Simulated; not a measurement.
# Bilayer GeSe: surface electronic structure

Aim: the bands that angle-resolved photoemission would see on bilayer GeSe, and the vacuum level.

Program: an electronic-structure code. Level of theory: DFT, PBEsol, plane-wave PAW, default files, scalar-relativistic. Results are calculated unless marked as measured.

### 1. The starting structure

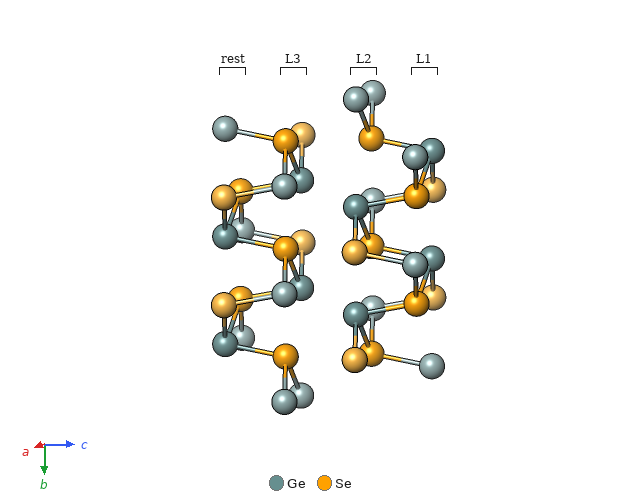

Start, viewed from the side, with the c axis across the page; germanium teal, selenium orange. 1×2×1 cells are drawn. Some periodic images of atoms are drawn too.

The cell holds 8 atoms: 4 Ge and 4 Se. Cell: a = 3.820 Å, b = 4.380 Å, c = 23.179 Å, α = 90.0°, β = 90.0°, γ = 90.0°. It derives from GeSe. How the cell was made: sheets cut from a layered crystal; 2 sheets; fields of 0 to 0.4 V/Å follow. Regions: L1, 2 atoms (1 Se and 1 Ge); L2, 2 atoms (1 Ge and 1 Se); L3, 2 atoms (1 Se and 1 Ge); rest, 2 atoms (1 Se and 1 Ge). Vacuum lies along c.

### 2. Relaxation

Levels and vacuum steps follow bond lengths, so the atoms are relaxed first. A dispersion term is on, which sets the spacing of the sheets.

input.yaml reads:

```yaml
crystal:
  lattice:
    - [3.82, 0.0, 0.0]
    - [0.0, 4.38, 0.0]
    - [0.0, 0.0, 23.17882]
  atoms:
    - { symbol: Ge, position: [0.25, 0.106, 0.67642874] }
    - { symbol: Se, position: [0.75, 0.497, 0.663859938] }
    - { symbol: Se, position: [0.25, 0.997, 0.568895656] }
    - { symbol: Ge, position: [0.75, 0.606, 0.556326854] }
    - { symbol: Ge, position: [0.25, 0.394, 0.443673146] }
    - { symbol: Se, position: [0.75, 0.003, 0.431104344] }
    - { symbol: Se, position: [0.25, 0.503, 0.336140062] }
    - { symbol: Ge, position: [0.75, 0.894, 0.32357126] }
kpoints:
  mp_grid: { grid: [6, 6, 1] }
scf:
  occupations: { method: fermi_dirac, width: 0.02 }
  n_extra_bands: 8
hamiltonian:
  xc: pbesol
  pseudopotentials: { kind: paw }
  dispersion: d3bj
output:
  forces: true
  write_potential: true
  volumetric_format: []
relax:
  f_tol: 0.03
  max_steps: 45
```

Run with:

```
$ dft run input.yaml --threads 4 --pin off --max-ram 11264MiB --backend cpu --events-out ev --progress --plain --runs-dir out
```

Numbers of over 12 decimals in the logs are rounded to 6 here.

Output:

```text
scf.n_extra_bands = 8 over 60 filled bands (N_el = 120.0): the run solves 68 bands
Engine: dft, x86_64-unknown-linux-gnu
Pseudopotentials: kind: paw
Pseudopotential: Ge, paw, valence charge 14, recommended cutoff 420 eV (normal), Ge.paw
Pseudopotential: Se, paw, valence charge 16, recommended cutoff 420 eV (normal), Se.paw
Functional definition: PBEsol
  exchange = pbesol_x
  correlation = pbesol_c
Crystal: 8 atoms, lattice volume = 387.819 Å³
Basis set: ecut = 420 eV, 7615 PW (Γ), exchange–correlation on 54×60×320 points (8 copies of the dense FFT grid, shifted against one another)
Bands: 68, of which v1, the nominal top of the filled ones, is band 60 counted from 1 (59 counted from 0)
Symmetry: 4 space group operations
Space group: P21/m (ITA 11), of the structure as read, at distance tolerance 7.3e-5 Å
k-points: 16 of 36
Non-local potential: Ge, projectors of the file, l = 0: 2, l = 1: 2, l = 2: 3, l = 3: 1
Non-local potential: Se, projectors of the file, l = 0: 2, l = 1: 2, l = 2: 3, l = 3: 1
PAW form: soft (Blöchl's): semilocal exchange-correlation on the pseudo side does not see the compensation charge
PAW frozen core: Ge, regenerated for the run's functional, and the local potential with it (the file was generated under x = pbe(κ = 0.804, μ = 0.219515), c = pbe(β = 0.066725))
PAW frozen core: Se, regenerated for the run's functional, and the local potential with it (the file was generated under x = pbe(κ = 0.804, μ = 0.219515), c = pbe(β = 0.066725))
PAW one-centre angular grid: Ge, 590 points (default); XC on 64 Gauss nodes
PAW one-centre angular grid: Se, 590 points (default); XC on 64 Gauss nodes
Initial density: superposition of atomic densities (neutral atoms: chi_scale 0, normalization atom), corrected by the library's trained network
Initial wavefunctions: pseudopotential atomic-orbital guess
Functional: x = pbesol(κ = 0.804, μ = 0.123457), c = pbesol(β = 0.046)
SCF iter   1: F=—  HF=-38714.288959 eV  |F-HF|=—  |Δ(HF+E_count)|=         —  Δρ=1.79e-3  dr2=2.32e-2  ethr=1.77e-3  ⟨swp⟩=7.0  Hψ=4087  notcnv=0
preconditioner: auto → Resta (q_TF=auto, 2.244 Å⁻¹)  ε∞=3.0  [insulator: Δε(μ)=0.945 eV  Ē_g=8.461 eV  σ=0.020 eV  W_gap=1.00  n_scr=76 (ndim 8)  ℏωp=11.9 eV  f_vac=0.512  D(μ)=0.00/eV (n_scr^D=0)  ε∞_Penn≈3.0  vacuum switching on, ρ_ref=5.2e-3 e/Å³]
SCF iter   2: F=—  HF=-38714.282006 eV  |F-HF|=—  |Δ(HF+E_count)|=   6.95e-3  Δρ=7.94e-4  dr2=5.88e-3  ethr=1.93e-5  ⟨swp⟩=2.8  Hψ=2310  notcnv=0  defer=45
SCF iter   3: F=—  HF=-38714.281835 eV  |F-HF|=—  |Δ(HF+E_count)|=   1.72e-4  Δρ=4.67e-4  dr2=2.19e-3  ethr=4.90e-6  ⟨swp⟩=2.0  Hψ=1289  notcnv=0  defer=45
SCF iter   4: F=—  HF=-38714.282023 eV  |F-HF|=—  |Δ(HF+E_count)|=   1.88e-4  Δρ=1.76e-4  dr2=3.38e-4  ethr=1.82e-6  ⟨swp⟩=2.0  Hψ=1229  notcnv=0  defer=45
SCF iter   5: F=—  HF=-38714.282189 eV  |F-HF|=—  |Δ(HF+E_count)|=   1.66e-4  Δρ=4.93e-5  dr2=1.87e-5  ethr=2.82e-7  ⟨swp⟩=2.0  Hψ=1265  notcnv=0  defer=45
SCF iter   6: F=-38714.282207 eV  HF=-38714.282207 eV  |F-HF|=6.84e-7  |Δ(HF+E_count)|=   1.80e-5  Δρ=2.02e-5  dr2=2.35e-6  ethr=1.56e-8  ⟨swp⟩=10.6  Hψ=10029  notcnv=0
WARN: dispersion: an atom stands within reach of a switch of its C6 between two reference coordination numbers of its element: through that C6 alone, e_disp changes by 0.025 eV or more while the distances to its neighbours run over a stretch of 0.05 Å that contains this geometry (sites counted from 0 in the run's list of atoms or, in a supercell that it derives, in that cell's: here a list of 8) — site 3 (Ge): coordination number 3.424 (about 3.20 to 3.65 with every neighbour 0.05 Å farther or nearer), switch near 3.408 between the references 3.897 (weight 0.53) and 2.919 (weight 0.47), e_disp changing by some 0.03 eV; [rest of the remark cut]
SCF 1 converged in 6 iterations: F = -38714.282207 eV  dr2 = 2.35e-6
  greatest PAW one-centre occupation: 1.000 electrons in one spin orbital (limit 2), on the Se atom at site 5 (counted from 0), in its partial waves of l = 2
relax step   1: F+E_penalty+E_count = -38714.28220740 eV  Δ(F+E_penalty+E_count) = +0.000e0 eV  max|allowed force component| = 2.382e-1 eV/Å  Δτ_max = 0.0000 Å  (6 SCF iters, dr2 threshold 2.25e-5 eV, accepted)
Initial density: handed on by an earlier stage of this run
Initial wavefunctions: those handed on with the density
iter 1 solved again at ethr=5.87e-5 eV; its pass at ethr=3.10e-3 eV (dr2=7.04e-2 eV) is discarded
SCF iter   1: F=—  HF=-38714.308665 eV  |F-HF|=—  |Δ(HF+E_count)|=         —  Δρ=5.39e-3  dr2=6.88e-2  ethr=5.87e-5  ⟨swp⟩=2.0  Hψ=3833  notcnv=0  defer=41
preconditioner: auto → Resta (q_TF=auto, 2.244 Å⁻¹)  ε∞=2.9  [insulator: Δε(μ)=0.943 eV  Ē_g=8.550 eV  σ=0.020 eV  W_gap=1.00  n_scr=76 (ndim 8)  ℏωp=11.9 eV  f_vac=0.525  D(μ)=0.00/eV (n_scr^D=0)  ε∞_Penn≈2.9  vacuum switching on, ρ_ref=5.3e-3 e/Å³]
SCF iter   2: F=—  HF=-38714.299356 eV  |F-HF|=—  |Δ(HF+E_count)|=   9.31e-3  Δρ=2.90e-3  dr2=1.87e-2  ethr=5.73e-5  ⟨swp⟩=2.0  Hψ=1287  notcnv=0  defer=41
SCF iter   3: F=—  HF=-38714.297996 eV  |F-HF|=—  |Δ(HF+E_count)|=   1.36e-3  Δρ=3.36e-4  dr2=9.75e-4  ethr=1.56e-5  ⟨swp⟩=2.0  Hψ=1422  notcnv=0  defer=41
SCF iter   4: F=—  HF=-38714.297752 eV  |F-HF|=—  |Δ(HF+E_count)|=   2.44e-4  Δρ=1.63e-4  dr2=3.75e-4  ethr=8.13e-7  ⟨swp⟩=2.0  Hψ=1710  notcnv=0  defer=41
SCF iter   5: F=—  HF=-38714.297782 eV  |F-HF|=—  |Δ(HF+E_count)|=   2.99e-5  Δρ=6.81e-5  dr2=5.88e-5  ethr=3.13e-7  ⟨swp⟩=2.0  Hψ=1205  notcnv=0  defer=41
SCF iter   6: F=—  HF=-38714.297780 eV  |F-HF|=—  |Δ(HF+E_count)|=   2.31e-6  Δρ=2.49e-5  dr2=5.00e-6  ethr=4.90e-8  ⟨swp⟩=2.0  Hψ=1530  notcnv=0  defer=41
SCF iter   7: F=-38714.297781 eV  HF=-38714.297781 eV  |F-HF|=2.11e-7  |Δ(HF+E_count)|=   1.16e-6  Δρ=7.41e-6  dr2=6.47e-7  ethr=2.95e-9  ⟨swp⟩=10.1  Hψ=9494  notcnv=0
WARN: dispersion: an atom stands within reach of a switch of its C6 between two reference coordination numbers of its element: through that C6 alone, e_disp changes by 0.025 eV or more while the distances to its neighbours run over a stretch of 0.05 Å that contains this geometry (sites counted from 0 in the run's list of atoms or, in a supercell that it derives, in that cell's: here a list of 8) — site 3 (Ge): coordination number 3.675 (about 3.40 to 3.95 with every neighbour 0.05 Å farther or nearer), switch near 3.408 between the references 3.897 (weight 0.89) and 2.919 (weight 0.11), e_disp changing by some 0.03 eV; [rest of the remark cut]
SCF 2 converged in 7 iterations: F = -38714.297781 eV  dr2 = 6.47e-7
relax step   2: F+E_penalty+E_count = -38714.29778127 eV  Δ(F+E_penalty+E_count) = -1.557e-2 eV  max|allowed force component| = 1.774e-1 eV/Å  Δτ_max = 0.1917 Å  (7 SCF iters, dr2 threshold 3.55e-6 eV, accepted)
SCF iter   1: F=—  HF=-38714.324936 eV  |F-HF|=—  |Δ(HF+E_count)|=         —  Δρ=2.96e-3  dr2=2.12e-2  ethr=1.69e-4  ⟨swp⟩=4.8  Hψ=2560  notcnv=0  defer=41
preconditioner: auto → Resta (q_TF=auto, 2.244 Å⁻¹)  ε∞=3.0  [insulator: Δε(μ)=1.022 eV  Ē_g=8.521 eV  σ=0.020 eV  W_gap=1.00  n_scr=76 (ndim 8)  ℏωp=11.9 eV  f_vac=0.517  D(μ)=0.00/eV (n_scr^D=0)  ε∞_Penn≈3.0  vacuum switching on, ρ_ref=5.3e-3 e/Å³]
SCF iter   2: F=—  HF=-38714.322254 eV  |F-HF|=—  |Δ(HF+E_count)|=   2.68e-3  Δρ=1.54e-3  dr2=5.93e-3  ethr=1.77e-5  ⟨swp⟩=2.0  Hψ=1379  notcnv=0  defer=43
SCF iter   3: F=—  HF=-38714.322257 eV  |F-HF|=—  |Δ(HF+E_count)|=   2.53e-6  Δρ=5.86e-4  dr2=7.02e-3  ethr=4.94e-6  ⟨swp⟩=2.0  Hψ=1370  notcnv=0  defer=43
SCF iter   4: F=—  HF=-38714.321560 eV  |F-HF|=—  |Δ(HF+E_count)|=   6.96e-4  Δρ=1.04e-4  dr2=4.59e-5  ethr=4.94e-6  ⟨swp⟩=2.0  Hψ=1278  notcnv=0  defer=43
SCF iter   5: F=—  HF=-38714.321469 eV  |F-HF|=—  |Δ(HF+E_count)|=   9.13e-5  Δρ=4.27e-5  dr2=7.89e-6  ethr=3.82e-8  ⟨swp⟩=2.6  Hψ=2057  notcnv=0  defer=43
SCF iter   6: F=-38714.321472 eV  HF=-38714.321471 eV  |F-HF|=2.32e-7  |Δ(HF+E_count)|=   2.22e-6  Δρ=9.20e-6  dr2=9.34e-7  ethr=1.64e-9  ⟨swp⟩=10.0  Hψ=9454  notcnv=0
WARN: dispersion: an atom stands within reach of a switch of its C6 between two reference coordination numbers of its element: through that C6 alone, e_disp changes by 0.025 eV or more while the distances to its neighbours run over a stretch of 0.05 Å that contains this geometry (sites counted from 0 in the run's list of atoms or, in a supercell that it derives, in that cell's: here a list of 8) — site 3 (Ge): coordination number 3.491 (about 3.25 to 3.73 with every neighbour 0.05 Å farther or nearer), switch near 3.408 between the references 3.897 (weight 0.66) and 2.919 (weight 0.34), e_disp changing by some 0.03 eV; [rest of the remark cut]
SCF 3 converged in 6 iterations: F = -38714.321472 eV  dr2 = 9.34e-7
relax step   3: F+E_penalty+E_count = -38714.32147159 eV  Δ(F+E_penalty+E_count) = -2.369e-2 eV  max|allowed force component| = 5.545e-2 eV/Å  Δτ_max = 0.0835 Å  (6 SCF iters, dr2 threshold 1.97e-6 eV, accepted)
[...]
relax step   4: F+E_penalty+E_count = -38714.30942622 eV  Δ(F+E_penalty+E_count) = +1.205e-2 eV  max|allowed force component| = 1.354e-1 eV/Å  Δτ_max = 0.1822 Å  (8 SCF iters, rejected (line search))
[...]
relax step   5: F+E_penalty+E_count = -38714.32926833 eV  Δ(F+E_penalty+E_count) = -7.797e-3 eV  max|allowed force component| = 3.006e-2 eV/Å  Δτ_max = 0.0703 Å  (7 SCF iters, accepted)
SCF iter   1: F=—  HF=-38714.329786 eV  |F-HF|=—  |Δ(HF+E_count)|=         —  Δρ=4.26e-4  dr2=4.54e-4  ethr=3.76e-6  ⟨swp⟩=3.9  Hψ=2693  notcnv=0  defer=42
preconditioner: auto → Resta (q_TF=auto, 2.244 Å⁻¹)  ε∞=3.0  [insulator: Δε(μ)=0.980 eV  Ē_g=8.519 eV  σ=0.020 eV  W_gap=1.00  n_scr=76 (ndim 8)  ℏωp=11.9 eV  f_vac=0.515  D(μ)=0.00/eV (n_scr^D=0)  ε∞_Penn≈3.0  vacuum switching on, ρ_ref=5.3e-3 e/Å³]
SCF iter   2: F=—  HF=-38714.329735 eV  |F-HF|=—  |Δ(HF+E_count)|=   5.01e-5  Δρ=2.29e-4  dr2=1.29e-4  ethr=3.78e-7  ⟨swp⟩=1.0  Hψ=1280  notcnv=0  defer=42
SCF iter   3: F=—  HF=-38714.329745 eV  |F-HF|=—  |Δ(HF+E_count)|=   9.80e-6  Δρ=6.65e-5  dr2=1.64e-4  ethr=1.08e-7  ⟨swp⟩=2.0  Hψ=1257  notcnv=0  defer=42
SCF iter   4: F=—  HF=-38714.329724 eV  |F-HF|=—  |Δ(HF+E_count)|=   2.16e-5  Δρ=1.60e-5  dr2=9.39e-7  ethr=1.08e-7  ⟨swp⟩=2.0  Hψ=1195  notcnv=0  defer=42
SCF iter   5: F=—  HF=-38714.329605 eV  |F-HF|=—  |Δ(HF+E_count)|=   1.19e-4  Δρ=5.64e-6  dr2=8.54e-8  ethr=8.33e-11  ⟨swp⟩=7.7  Hψ=7656  notcnv=0
SCF iter   6: F=-38714.329605 eV  HF=-38714.329605 eV  |F-HF|=1.66e-9  |Δ(HF+E_count)|=   2.94e-8  Δρ=1.31e-6  dr2=6.55e-9  ethr=7.12e-11  ⟨swp⟩=6.1  Hψ=6862  notcnv=0
WARN: dispersion: an atom stands within reach of a switch of its C6 between two reference coordination numbers of its element: through that C6 alone, e_disp changes by 0.025 eV or more while the distances to its neighbours run over a stretch of 0.05 Å that contains this geometry (sites counted from 0 in the run's list of atoms or, in a supercell that it derives, in that cell's: here a list of 8) — site 3 (Ge): coordination number 3.420 (about 3.19 to 3.65 with every neighbour 0.05 Å farther or nearer), switch near 3.408 between the references 3.897 (weight 0.52) and 2.919 (weight 0.48), e_disp changing by some 0.03 eV; [rest of the remark cut]
SCF 6 converged in 6 iterations: F = -38714.329605 eV  dr2 = 6.55e-9
relax step   6: F+E_penalty+E_count = -38714.32960454 eV  Δ(F+E_penalty+E_count) = -3.362e-4 eV  max|allowed force component| = 3.910e-3 eV/Å  Δτ_max = 0.0160 Å  (6 SCF iters, accepted)
NSCF: frozen V_eff on 16 k-points
the band table was solved once a step of the walk had ended and its energy, with any forces and stress, was formed, with the checks that follow a solve (4605 applications of the Hamiltonian). They found nothing against the state; the energy, forces and stress were not computed again (output.eigenvalues in the input reference)
SCF converged after 6 iterations
Free energy (F): -38714.329605 eV
Harris-Foulkes:  -38714.329605 eV  (|F-HF|=1.66e-9)
Internal energy: -38714.329605 eV  (E = F + TS)
E sigma→0 (E₀):  -38714.329605 eV
Fermi energy:    2.051500 eV
--- Per-component energies (eV) ---
  E_band       = -2923.413218
  E_kinetic    = 912.185802
  E_local      = -111306.579414  (includes V_loc(G=0)·N_el)
  E_nonlocal   = -706.590891
  E_hartree    = 54586.281381
  E_xc         = -711.680361
  E_vxc        = -648.397853  (∫ρ·V_xc dr)
  E_paw        = -15368.678366  (= ΣΔE_a)
  E_vpaw       = -346.584938  (= ΣTr[D̂ρ^β])
  E_aug_tail   = -0.001215  (compensation charges beyond the density's cutoff)
  E_ewald      = 33875.033152
  E_disp       = -2.005239  (pairwise vdW)
  E_core_change = 7.705547  (= ΣΔE_core)
  E_smearing   = -0.000000  (= −TS)
  E_closure    = 0.000000  (closes the sum)
  Σ components = -38714.329605   (vs F -38714.329605, Δ=0.00e0)
--- Forces (eV/Å), atoms counted from 1 ---
  atom   1  Ge     0.00000000     0.00000816     0.00009679
  atom   2  Se     0.00000000     0.00296566     0.00095438
  atom   3  Se     0.00000000    -0.00391045    -0.00272001
  atom   4  Ge     0.00000000     0.00090147    -0.00270043
  atom   5  Ge     0.00000000    -0.00090147     0.00270043
  atom   6  Se     0.00000000     0.00391045     0.00272001
  atom   7  Se     0.00000000    -0.00296566    -0.00095438
  atom   8  Ge     0.00000000    -0.00000816    -0.00009679
  max |Σ_I F_I| component: 2.44e-19 eV/Å
--- Band table (eV; the first three rows and the last of 16) ---
  k-point 0: bands = [... 56 lower, -0.2587, 0.1075, 0.8628, 1.3331, 2.6922, 4.0510, 4.1782, 4.2583, ... 4 higher]
  k-point 1: bands = [... 56 lower, 0.1334, 0.3261, 0.6406, 1.1416, 2.7556, 4.0361, 4.2251, 4.4086, ... 4 higher]
  k-point 2: bands = [... 56 lower, 0.1544, 0.5600, 1.3204, 1.5620, 2.8835, 3.1940, 3.2808, 3.9022, ... 4 higher]
  k-point 15: bands = [... 56 lower, -0.2586, -0.2586, 0.0420, 0.0420, 4.5440, 4.5440, 4.6522, 4.6522, ... 4 higher]
--- Relaxed structure (6 steps of the walk, 5 accepted, 0 SCFs on fresh bases) ---
  F+E_penalty+E_count = -38714.32960454 eV   max|allowed force component| = 3.910e-3 eV/Å
  atoms:
    - { symbol: Ge, position: [0.25, 0.097203, 0.671509] }
    - { symbol: Se, position: [0.750000, 0.495517, 0.667135] }
    - { symbol: Se, position: [0.25, 0.998662, 0.564758] }
    - { symbol: Ge, position: [0.750000, 0.602670, 0.558837] }
    - { symbol: Ge, position: [0.25, 0.397330, 0.441163] }
    - { symbol: Se, position: [0.750000, 0.00133817, 0.435242] }
    - { symbol: Se, position: [0.25, 0.504483, 0.332865] }
    - { symbol: Ge, position: [0.750000, 0.902797, 0.328491] }
```

It took 69 s on 4 threads of Intel Xeon at 2.50GHz (Skylake/Cascade Lake), shared host; peak memory 1.1 GiB; 4.1 min of CPU time.

Relaxation path:

```
step  energy less that of the first step (eV)  largest force component (eV/Å)
   1                                   0.0000                          0.2382
   2                                  -0.0156                          0.1774
   3                                  -0.0393                          0.0554
   4                                  -0.0272                          0.1354
   5                                  -0.0471                          0.0301
   6                                  -0.0474                          0.0039
```

Relaxation step 4 was tried and not accepted.

The run keeps the 4 symmetry operations that it works with, so distortions that break them were not tested.

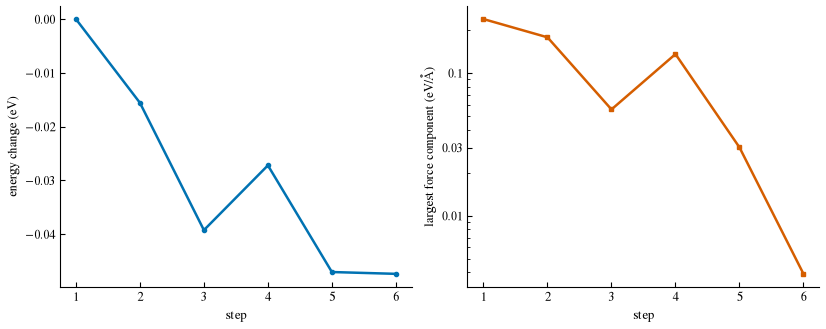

Energy and largest force along the relaxation.

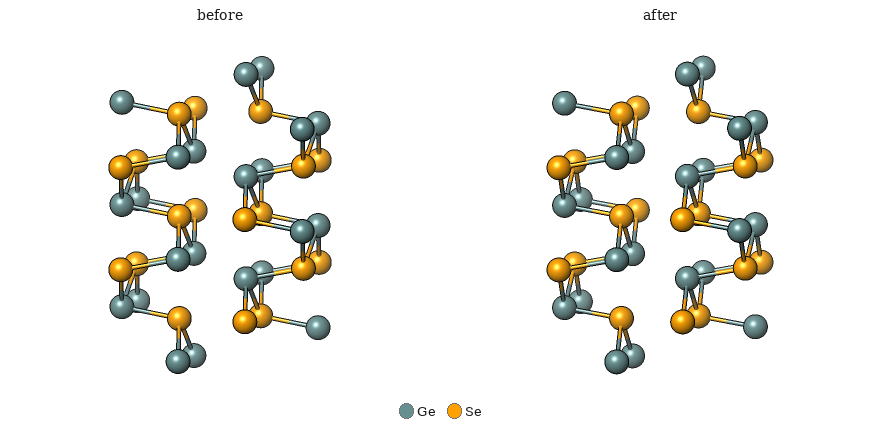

Before and after, at one scale.

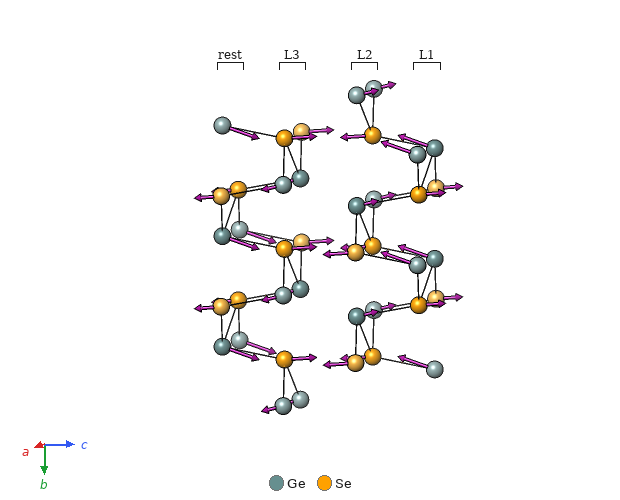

Displacements in the relaxation, exaggerated; the longest in the cell stands for 0.12 Å. 1×2×1 cells are drawn. Some periodic images of atoms are drawn too.

The atoms that moved most (Å):

```
atom     dx      dy      dz  length
 Ge8  0.000   0.039   0.114   0.120
 Ge1  0.000  -0.039  -0.114   0.120
 Se3  0.000   0.007  -0.096   0.096
 Se6  0.000  -0.007   0.096   0.096
 Se2  0.000  -0.006   0.076   0.076
 Se7  0.000   0.006  -0.076   0.076
 Ge5  0.000   0.015  -0.058   0.060
 Ge4  0.000  -0.015   0.058   0.060
```

Numbers from this step:

```yaml
free_energy: -38714.3296 eV
fermi_energy: 2.051 eV
symmetry_operations: 4
gap_on_the_k_mesh: 0.9790 eV
ionisation_potential_upper_face: 4.676 eV
upper_vacuum_level_less_the_lowest_empty_level_kohn_sham_affinity: 3.697 eV
ionisation_potential_lower_face: 4.676 eV
```

The relaxation ends 5.9 meV an atom lower, with a largest force component of 0.0039 eV/Å.

[end of part 1 of 4]

[Logs are printed without paths, hosts, clocks, repeated set-up lines and the standing remarks that a program may print on its own settings, such as how far it seeks lower states.]

[Hosts, paths, dates, database ids (printed as entryN), source tags and the programs' standing remarks are cut or masked in the printed files.]

[Maps of the electrostatic potential energy from the program leave out the sawtooth potential of an applied field or a dipole correction, so their vacuum need not be flat; work functions include it.]
